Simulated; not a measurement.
## C: 7 runs along one coordinate

System: C (P6₃/mmc, 12 atoms in the cell).
Method: DFT LDA, scalar-relativistic, plane waves, PAW, PAW set soft_1, no spin polarisation.

The 7 runs differ only in the geometry, by a strain of the cell at fixed fractional positions. Against run 4, the strain is εxy = η, εxz = η and εyz = η. The structure derives from an entry of the Crystallography Open Database.

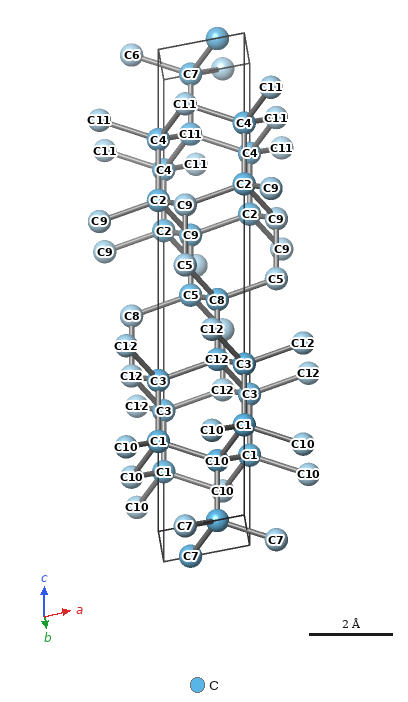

Figure 1. The structure of run 4 (ball-and-stick view of the cell of the calculation, seen at an oblique angle; neighbours outside the cell are drawn fainter; atoms are numbered from 1 in the order of the input).

## Input of run 4
```yaml
crystal:
  lattice:
    - [2.4672168719, 0.0, 0.0]
    - [-1.2336084359, 2.1366724878, 0.0]
    - [0.0, 0.0, 12.1688778288]
  atoms:
    - { symbol: C, position: [0.0, 0.0, 0.1868599868] }
    - { symbol: C, position: [0.0, 0.0, 0.6868599868] }
    - { symbol: C, position: [0.0, 0.0, 0.3131400132] }
    - { symbol: C, position: [0.0, 0.0, 0.8131400132] }
    - { symbol: C, position: [0.3333333333, 0.6666666667, 0.5207718743] }
    - { symbol: C, position: [0.6666666667, 0.3333333333, 0.0207718743] }
    - { symbol: C, position: [0.3333333333, 0.6666666667, 0.9792281257] }
    - { symbol: C, position: [0.6666666667, 0.3333333333, 0.4792281257] }
    - { symbol: C, position: [0.3333333333, 0.6666666667, 0.6450609412] }
    - { symbol: C, position: [0.6666666667, 0.3333333333, 0.1450609412] }
    - { symbol: C, position: [0.3333333333, 0.6666666667, 0.8549390588] }
    - { symbol: C, position: [0.6666666667, 0.3333333333, 0.3549390588] }
basis:
  ecutwfc: 520.0
kpoints:
  mp_grid: { grid: [12, 12, 2] }
hamiltonian:
  xc: lda
  pseudopotentials: { kind: paw, paw: { folder: soft_1 } }
scf:
  occupations: { method: gaussian, width: 0.05 }
output:
  forces: true
  stress: true
  eigenvalues: true
```

Command:
```bash
dft run input.yaml --threads 2 --pin off --max-ram 4096MiB --backend cpu --events-out ev --progress --plain --runs-dir out
```

Run 6 differs from it as follows:
```diff
-    - [2.4672168719, 0.0, 0.0]
-    - [-1.2336084359, 2.1366724878, 0.0]
-    - [0.0, 0.0, 12.1688778288]
+    - [2.4672168719, 0.091336867, 0.091336867]
+    - [-1.1545083888, 2.0910040542, 0.0334316136]
+    - [0.4504943156, 0.4504943156, 12.1688778288]
```

## Results, with one run withheld

| run | strain parameter η (%) | free energy per atom, from the lowest run given (meV) | pressure (GPa) | gap on the mesh (eV) |
| --- | --- | --- | --- | --- |
| 1 | −5.5556 | 366.80 | 28.41 | 1.26 |
| 2 | −3.7020 | 159.80 | 20.73 | 2.45 |
| 3 | −1.8535 | 39.34 | 16.33 | 3.62 |
| 4 | 0.0000 | 0.00 | 14.91 | 4.60 |
| 5 | 1.8535 | 38.10 | 16.28 | 3.90 |
| 6 | 3.7020 | ? | ? | ? |
| 7 | 5.5556 | 332.92 | 26.88 | 2.11 |

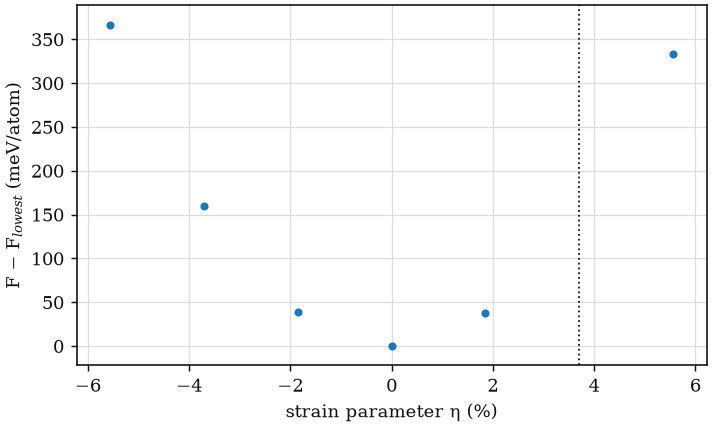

Figure 2. Free energy per atom of the runs given; the dotted line marks run 6.

What should run 6 give?

A cubic polynomial in the coordinate, fitted to the 6 runs given, misses them by at most 0.23 meV per atom. With x = η + 0.6170, it reads F = 4.0864 − 14.018 x + 11.528 x² − 0.10159 x³ (meV per atom). At run 6 it gives 150.40 meV per atom, and the run itself gives 149.81. The fit has its minimum at η = −0.0040 %. So low a polynomial doesn't follow these energies more closely. The gap on the mesh lies between 1.26 eV (run 1) and 4.60 eV (run 4); run 6 has 3.04 eV. These are gaps of this functional on this mesh, which can miss the band edges; they aren't the measured gap.

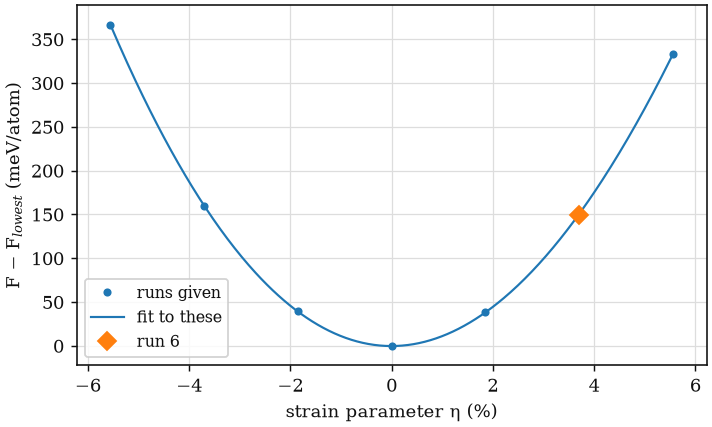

Figure 3. The fit and the withheld run.

## Output, shortened to warnings, some set-up lines, iterations and results (run 6)
```
Warning: [file] the record states the generating functional pbe (its physics header spells it `PBE`), which answers neither for hamiltonian.xc's functional nor for the lda family's — results may be inconsistent (PPs are generated against a specific XC)
Basis set: ecut = 520 eV, 1733 PW (Γ)
Symmetry: 2 space group operations
k-points: 148 of 288
Initial density: superposition of atomic densities (chi_scale 0.1, normalization cell)
[...]
SCF iter   1: F=—  HF=-2918.868472 eV  |F-HF|=—  |Δ(HF+E_count)|=         —  Δρ=1.56e-1  dr2=1.11e1  ethr=3.10e-3  ⟨swp⟩=6.1  Hψ=24392  notcnv=0  defer=116
SCF iter   2: F=—  HF=-2914.603952 eV  |F-HF|=—  |Δ(HF+E_count)|=    4.26e0  Δρ=6.09e-2  dr2=1.54e0  ethr=3.10e-3  ⟨swp⟩=3.0  Hψ=11913  notcnv=0  defer=815
SCF iter   3: F=—  HF=-2914.012872 eV  |F-HF|=—  |Δ(HF+E_count)|=   5.91e-1  Δρ=5.17e-3  dr2=5.30e-3  ethr=3.10e-3  ⟨swp⟩=2.0  Hψ=8997  notcnv=0  defer=815
SCF iter   4: F=—  HF=-2914.013608 eV  |F-HF|=—  |Δ(HF+E_count)|=   7.37e-4  Δρ=4.41e-4  dr2=2.94e-4  ethr=1.10e-5  ⟨swp⟩=2.8  Hψ=8747  notcnv=0  defer=371
SCF iter   5: F=—  HF=-2914.013531 eV  |F-HF|=—  |Δ(HF+E_count)|=   7.72e-5  Δρ=1.03e-4  dr2=6.85e-6  ethr=6.13e-7  ⟨swp⟩=2.1  Hψ=7135  notcnv=0  defer=371
SCF iter   6: F=—  HF=-2914.013530 eV  |F-HF|=—  |Δ(HF+E_count)|=   9.60e-7  Δρ=3.05e-5  dr2=1.42e-7  ethr=1.43e-8  ⟨swp⟩=2.2  Hψ=7176  notcnv=0  defer=371
SCF iter   7: F=-2914.013530 eV  HF=-2914.013530 eV  |F-HF|=4.38e-9  |Δ(HF+E_count)|=   9.12e-8  Δρ=4.60e-6  dr2=7.65e-9  ethr=2.08e-10  ⟨swp⟩=10.9  Hψ=22619  notcnv=0
SCF 1 converged in 7 iterations: F = -2914.013530 eV  dr2 = 7.65e-9
SCF converged after 7 iterations
Free energy (F): -2914.013530 eV
Harris-Foulkes:  -2914.013530 eV  (|F-HF|=4.38e-9)
Internal energy: -2914.013530 eV  (E = F + TS)
E sigma→0 (E₀):  -2914.013530 eV
Fermi energy:    16.324309 eV
--- Per-component energies (eV) ---
  E_band       = 239.282362
  E_kinetic    = 1104.551840
  E_local      = -646.507842  (includes V_loc(G=0)·N_el)
  E_nonlocal   = 291.253149
  E_hartree    = 153.593755
  E_xc         = -574.648941
  E_vxc        = -711.945695  (∫ρ·V_xc dr)
  E_paw        = -1112.480991  (= ΣΔE_a)
  E_vpaw       = -105.256516  (= ΣTr[D̂ρ^β])
  E_aug_tail   = 0.000002  (compensation charges beyond the density's cutoff)
  E_ewald      = -2130.528491
  E_core_change = 0.753990  (= ΣΔE_core)
  E_smearing   = -0.000000  (= −TS)
  E_closure    = 0.000000  (closes the sum)
  Σ components = -2914.013530   (vs F -2914.013530, Δ=0.00e0)
--- Forces (eV/Å), atoms counted from 1 ---
  atom   1  C     -0.02320117    -0.34931334     0.06584644
  atom   2  C     -0.49993558    -0.09584913     0.40015130
  atom   3  C      0.49993558     0.09584913    -0.40015130
  atom   4  C      0.02320117     0.34931334    -0.06584644
  atom   5  C     -0.45377154     0.01413271     0.32728028
  atom   6  C      0.15175044    -0.23666139     0.05619451
  atom   7  C     -0.15175044     0.23666139    -0.05619451
  atom   8  C      0.45377154    -0.01413271    -0.32728028
  atom   9  C      0.43225164    -0.00836829    -0.29795308
  atom  10  C     -0.12612782     0.23241715    -0.02413092
  atom  11  C      0.12612782    -0.23241715     0.02413092
  atom  12  C     -0.43225164     0.00836829     0.29795308
  max |Σ_I F_I| component: 6.94e-18 eV/Å
--- Stress (GPa, compression-positive) ---
       20.037619     -44.345663     -38.930472
      -44.345663      21.470894     -38.687248
      -38.930472     -38.687248      19.340828
  P = ⅓ Tr σ = 20.2831 GPa (202.831 kbar)
```

The program warns: the PAW datasets were made with another functional.

Cost: 7 timed runs behind this (LDA single point; inputs of 12 atoms) took 5.9 to 25 s of wall time each (median 23 s), on 2 threads of Arm Neoverse N1. The hosts were shared with other jobs. The program was a development build.
